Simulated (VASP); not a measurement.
## A vacancy on the Zr site in a supercell of ZrB2

How easily does a vacancy on the Zr site form in ZrB2? The host is relaxed first, then a supercell is run with and without the defect. The start is a cell from a database of measured crystal structures.

Main program and level: VASP 6.6.1; PBEsol; plane waves and PAW (Zr_sv, B), in the first sound run; inputs show where later runs differ.

## (1) The host crystal

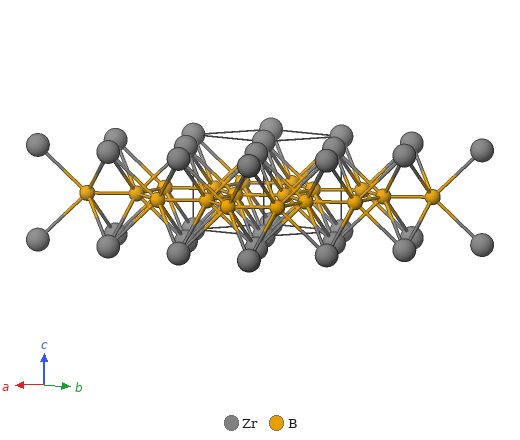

The cell as given, from a free direction (zirconium grey, boron orange). 3×3×1 cells are drawn. Some periodic images of atoms are drawn too.

## (2) Relaxing the host crystal

First cell and atoms are relaxed at a raised cutoff, so that later runs start from this functional's own cell.

File INCAR:

```
SYSTEM = ZrB2
PREC = Accurate
ENCUT = 420
EDIFF = 1E-06
NELM = 120
ISMEAR = 0
SIGMA = 0.05
LREAL = .FALSE.
ALGO = Normal
GGA = PS
NBANDS = 15
LASPH = .TRUE.
LORBIT = 11
LWAVE = .FALSE.
LCHARG = .FALSE.
KPAR = 4
IBRION = 2
NSW = 40
ISIF = 3
EDIFFG = -0.02
POTIM = 0.4
```

File POSCAR:

```
ZrB2
1.0
    3.1700000000      0.0000000000      0.0000000000
   -1.5850000000      2.7453005300      0.0000000000
    0.0000000000      0.0000000000      3.5330000000
Zr B
1 2
Direct
    0.0000000000      0.0000000000      0.0000000000
    0.6666666667      0.3333333333      0.5000000000
    0.3333333333      0.6666666667      0.5000000000
```

File KPOINTS:

```
Automatic mesh
0
Gamma
7 7 5
0 0 0
```

PAW data sets: Zr_sv and B (PBE family, release 64).

Started as:

```sh
$ mpirun -np 4 vasp_std
```

What it wrote:

```text
[banner, memory and clock lines left out]
running    4 mpi-ranks, on    1 nodes
 distrk:  each k-point on    1 cores,    4 groups
 distr:  one band on    1 cores,    1 groups

 POSCAR found type information on POSCAR ZrB
 POSCAR found :  2 types and       3 ions
|                                                                             |
|               ----> ADVICE to this user running VASP <----                  |
|                                                                             |
|     You enforced a specific xc type in the INCAR file but a different       |
|     [... a line on the potential file left out ...]
|     I HOPE YOU KNOW WHAT YOU ARE DOING!                                     |
|                                                                             |

 LDA part: xc-table for (Slater+PW92), standard interpolation
 POSCAR, INCAR and KPOINTS ok, starting setup
 FFT: planning ... GRIDC
 FFT: planning ... GRID_SOFT
 FFT: planning ... GRID
 WAVECAR not read
 entering main loop
       N       E                     dE             d eps       ncg     rms          rms(c)
DAV:   1     0.835760394578E+02    0.83576E+02   -0.84841E+03   720   0.101E+03
DAV:   2    -0.253048944306E+02   -0.10888E+03   -0.10446E+03   902   0.273E+02
DAV:   3    -0.288705974265E+02   -0.35657E+01   -0.35493E+01  1161   0.423E+01
DAV:   4    -0.289211475492E+02   -0.50550E-01   -0.50529E-01   809   0.470E+00
DAV:   5    -0.289219198144E+02   -0.77227E-03   -0.77225E-03  1128   0.451E-01    0.222E+01
DAV:   6    -0.264156113545E+02    0.25063E+01   -0.57778E+00   867   0.167E+01    0.915E+00
DAV:   7    -0.263673958426E+02    0.48216E-01   -0.65924E-01  1049   0.517E+00    0.326E+00
DAV:   8    -0.263666101371E+02    0.78571E-03   -0.88765E-02   840   0.249E+00    0.549E-01
DAV:   9    -0.263634151810E+02    0.31950E-02   -0.18376E-02   906   0.102E+00    0.189E-01
DAV:  10    -0.263630882487E+02    0.32693E-03   -0.14533E-03   848   0.352E-01    0.397E-02
DAV:  11    -0.263630947336E+02   -0.64849E-05   -0.58273E-05   980   0.721E-02    0.146E-02
DAV:  12    -0.263630925642E+02    0.21694E-05   -0.37639E-06   860   0.131E-02    0.444E-03
DAV:  13    -0.263630923675E+02    0.19677E-06   -0.48169E-07   409   0.578E-03
   1 F= -.26363092E+02 E0= -.26361488E+02  d E =-.263631E+02
 curvature:   0.00 expect dE= 0.000E+00 dE for cont linesearch  0.000E+00
 trial: gam= 0.00000 g(F)=  0.208E-50 g(S)=  0.189E-01 ort = 0.000E+00 (trialstep = 0.100E+01)
 search vector abs. value=  0.189E-01
 bond charge predicted
       N       E                     dE             d eps       ncg     rms          rms(c)
DAV:   1    -0.264416577802E+02   -0.78565E-01   -0.24051E+00   847   0.153E+01    0.366E+00
DAV:   2    -0.263707456035E+02    0.70912E-01   -0.18190E-01   813   0.451E+00    0.928E-01
DAV:   3    -0.263626641188E+02    0.80815E-02   -0.56426E-02  1123   0.173E+00    0.384E-01
DAV:   4    -0.263641189827E+02   -0.14549E-02   -0.22085E-03  1043   0.322E-01    0.177E-01
DAV:   5    -0.263651612051E+02   -0.10422E-02   -0.22351E-03  1105   0.275E-01    0.128E-01
DAV:   6    -0.263652957511E+02   -0.13455E-03   -0.90600E-05  1099   0.787E-02    0.394E-02
DAV:   7    -0.263653094282E+02   -0.13677E-04   -0.14880E-05  1046   0.325E-02    0.112E-02
DAV:   8    -0.263653107176E+02   -0.12894E-05   -0.53387E-07   438   0.793E-03    0.528E-03
DAV:   9    -0.263653112886E+02   -0.57100E-06   -0.31050E-07   423   0.601E-03
   2 F= -.26365311E+02 E0= -.26363761E+02  d E =-.221892E-02
[...]
3 F= -.26368497E+02 E0= -.26366924E+02  d E =-.540493E-02
 curvature:  -0.28 expect dE=-0.980E-04 dE for cont linesearch -0.301E-08
 trial: gam= 0.01929 g(F)=  0.133E-49 g(S)=  0.349E-03 ort =-0.142E-04 (trialstep = 0.914E+00)
 search vector abs. value=  0.356E-03
 bond charge predicted
       N       E                     dE             d eps       ncg     rms          rms(c)
DAV:   1    -0.263689632666E+02   -0.46588E-03   -0.18529E-02   727   0.120E+00    0.977E-02
DAV:   2    -0.263687634426E+02    0.19982E-03   -0.36894E-04   839   0.154E-01    0.511E-02
DAV:   3    -0.263687003326E+02    0.63110E-04   -0.14450E-04   846   0.976E-02    0.142E-02
DAV:   4    -0.263686999663E+02    0.36634E-06   -0.52281E-06   797   0.185E-02
   4 F= -.26368700E+02 E0= -.26367156E+02  d E =-.202667E-03
 trial-energy change:   -0.000203  1 .order   -0.000209   -0.000319   -0.000099
 step:   1.4977(harm=  1.3269)  dis= 0.00000  next Energy=   -26.368730 (dE=-0.233E-03)
 reached required accuracy - stopping structural energy minimisation
```

Elapsed: 13 s, on 4 MPI ranks of Intel Xeon Platinum 8375C at 2.90GHz (Ice Lake), shared host; peak memory 0.52 GiB; 48 s of CPU time.

The logs omit lines about the potential files and the build; timing stands in the text.

Parts of OUTCAR (step 2):

```text
ion  position               nearest neighbor table
   1  0.000  0.000  0.000-   2 2.54   3 2.54   2 2.54   3 2.54   2 2.54   2 2.54   3 2.54   3 2.54
                             2 2.54   2 2.54   3 2.54   3 2.54
   2  0.667  0.333  0.500-   3 1.83   3 1.83   3 1.83   1 2.54   1 2.54   1 2.54   1 2.54   1 2.54
                             1 2.54
   3  0.333  0.667  0.500-   2 1.83   2 1.83   2 1.83   1 2.54   1 2.54   1 2.54   1 2.54   1 2.54
                             1 2.54

  LATTYP: Found a hexagonal cell.
 ALAT       =     3.1700000000
 C/A-ratio  =     1.1145110410

 Subroutine GETGRP returns: Found 24 space group operations
 (whereof 24 operations were pure point group operations)

The static configuration has the point symmetry D_6h.

 Found     24 irreducible k-points:

   k-points           NKPTS =     24   k-points in BZ     NKDIM =     24   number of bands    NBANDS=     15

   dimension x,y,z NGX =    24 NGY =   24 NGZ =   24
   dimension x,y,z NGXF=    48 NGYF=   48 NGZF=   48

   ENCUT  =  420.0 eV  30.87 Ry    5.56 a.u.   5.30  5.30  5.90*2*pi/ulx,y,z

   NELECT =      18.0000    total number of electrons

 k-points in reciprocal lattice and weights: Automatic mesh
   0.00000000  0.00000000  0.00000000       0.004
   0.14285714  0.00000000  0.00000000       0.024
   0.28571429  0.00000000  0.00000000       0.024
   0.42857143  0.00000000  0.00000000       0.024
   0.14285714  0.14285714  0.00000000       0.024
   0.28571429  0.14285714  0.00000000       0.049
   0.42857143  0.14285714  0.00000000       0.024
   0.28571429  0.28571429  0.00000000       0.024
   0.00000000  0.00000000  0.20000000       0.008
[...]
0.42857143  0.14285714  0.40000000       0.049
   0.28571429  0.28571429  0.40000000       0.049

 average (electrostatic) potential at core
       1 -72.3415       2 -21.9366       3 -21.9366

 E-fermi :  10.2515

 k-point     1 :       0.0000    0.0000    0.0000
  band No.  band energies     occupation
    ...
      5      -2.1704      2.00000
      6       7.9136      2.00000
      7       7.9136      2.00000
      8       7.9551      2.00000
      9       8.3092      2.00000
     10      14.0572      0.00000
     11      14.0572      0.00000
     12      14.9083      0.00000
     13      14.9083      0.00000
     14      15.5461      0.00000
    ...

 k-point     2 :       0.1429    0.0000    0.0000
  band No.  band energies     occupation
    ...
      5      -1.7627      2.00000
      6       6.8592      2.00000
      7       7.8823      2.00000
      8       7.9184      2.00000
      9       8.3025      2.00000
     10      13.3120      0.00000
     11      13.8128      0.00000
     12      14.0488      0.00000
     13      14.5726      0.00000
     14      16.7608      0.00000
    ...

 k-point     3 :       0.2857    0.0000    0.0000
  band No.  band energies     occupation
    ...
      5      -0.6620      2.00000
      6       4.8801      2.00000
      7       7.1644      2.00000
      8       7.7759      2.00000
      9       8.4663      2.00000
     10      12.9968      0.00000
     11      13.3266      0.00000
     12      14.0112      0.00000
     13      14.3321      0.00000
     14      17.0849      0.00000
    ...

  Total        0.0272412      0.0272412     -0.0346382      0.0000000      0.0000000      0.0000000
  in kB        1.4410963      1.4410963     -1.8324067      0.0000000      0.0000000      0.0000000
  external PRESSURE =       0.3499287 kB  Pullay stress =       0.0000000 kB

  energy-cutoff  :      420.00
  volume of cell :       30.29
      direct lattice vectors                 reciprocal lattice vectors
     3.158482368  0.000000000 -0.000000000     0.316607751  0.182793570 -0.000000000
    -1.579241184  2.735325968  0.000000000    -0.000000000  0.365587141 -0.000000000
     0.000000000  0.000000000  3.505554554     0.000000000 -0.000000000  0.285261571

 POSITION                                       TOTAL-FORCE (eV/Angst)
 -----------------------------------------------------------------------------------
      3.15848      0.00000     -0.00000        -0.000000      0.000000      0.000000
      1.57924      0.91178      1.75278         0.000000      0.000000      0.000000
     -0.00000      1.82355      1.75278        -0.000000     -0.000000      0.000000
 -----------------------------------------------------------------------------------
    total drift:                                0.000000      0.000000     -0.000000

  FREE ENERGIE OF THE ION-ELECTRON SYSTEM (eV)
  ---------------------------------------------------
  free  energy   TOTEN  =       -26.3686999663 eV

  energy  without entropy=      -26.3656113775  energy(sigma->0) =      -26.36715567

 reached required accuracy - stopping structural energy minimisation

 total charge
# of ion       s       p       d       tot
------------------------------------------
    1        2.173   6.032   1.805  10.010
    2        0.665   1.246   0.000   1.911
    3        0.665   1.246   0.000   1.911
--------------------------------------------------
tot          3.503   8.524   1.805  13.832

[... 3 further parts left out ...]
```

CONTCAR:

```
ZrB2
   1.00000000000000
     3.1584823680464593    0.0000000000000000   -0.0000000000000000
    -1.5792411840232297    2.7353259681367583    0.0000000000000000
     0.0000000000000000    0.0000000000000000    3.5055545538583632
  Zr              B
     1     2
Direct
     1.0000000000000000    0.0000000000000000    0.0000000000000000
     0.6666666667000030    0.3333333332999970    0.5000000000000000
     0.3333333332999970    0.6666666667000030    0.5000000000000000
```

The k-mesh is coarse for a metal. The PAW data sets were made with PBE, which is usual practice but a small mismatch for other functionals. The run keeps the 24 symmetry operations of its start, so it cannot find a distortion of lower symmetry.

The steps of the relaxation:

```csv
step,energy less that of the first step (eV),largest force (eV/Å),pressure (GPa),volume (Å³)
1,0.0000,0.0000,-3.59,30.75
2,-0.0022,0.0000,3.03,29.94
3,-0.0054,0.0000,0.08,30.28
4,-0.0056,0.0000,0.04,30.29
```

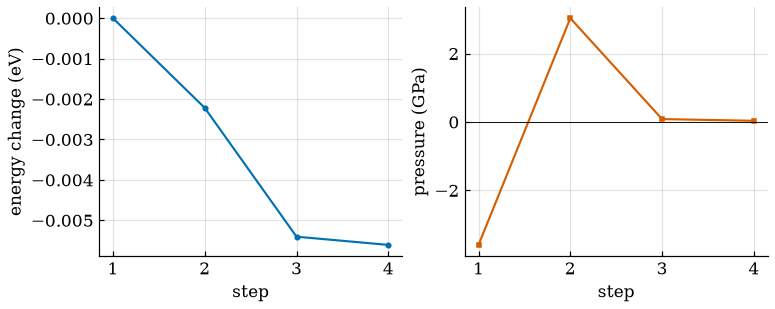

Energy and pressure along the relaxation.

```csv
"conventional cell, symmetrised",before,after,change
a (Å),3.170,3.158,-0.4 %
b (Å),3.170,3.158,-0.4 %
c (Å),3.533,3.506,-0.8 %
volume (Å³/atom),10.25,10.10,-1.5 %
```

Final coordinates:

```cif
data_structure
_symmetry_space_group_name_H-M 'P 1'
_symmetry_Int_Tables_number 1
_cell_length_a 3.1585
_cell_length_b 3.1585
_cell_length_c 3.5056
_cell_angle_alpha 90.000
_cell_angle_beta 90.000
_cell_angle_gamma 120.000
_cell_volume 30.29
loop_
_atom_site_label
_atom_site_type_symbol
_atom_site_fract_x
_atom_site_fract_y
_atom_site_fract_z
_atom_site_occupancy
Zr1 Zr 0.00000 0.00000 0.00000 1
B2 B 0.66667 0.33333 0.50000 1
B3 B 0.33333 0.66667 0.50000 1
```

This step gave:

| Property | Result |
| --- | --- |
| electronic steps | 34 |
| electrons | 18 |
| free energy (TOTEN) | -26.37 eV |
| energy at zero smearing | -26.37 eV |
| Fermi energy | 10.25 eV |
| metallic | yes |

The run ended after 4 ionic steps, 0.006 eV below its first step, once forces and stress met EDIFFG = -0.02.

(Continued in part 2 of 6.)

[Lines on the potential files, build, host, timing and source positions are cut from VASP's logs without a mark.]

[Logs are printed without paths, hosts, clocks, repeated set-up lines and the standing remarks that a program may print on its own settings, such as how far it seeks lower states.]

[Hosts, paths, dates, database ids (printed as entryN), source tags and the programs' standing remarks are cut or masked in the printed files.]

[Runs that stopped without an error message from VASP are left out.]

[In band tables of VASP the shares of atoms and orbitals are scaled to a sum of 1 inside the atoms' spheres.]
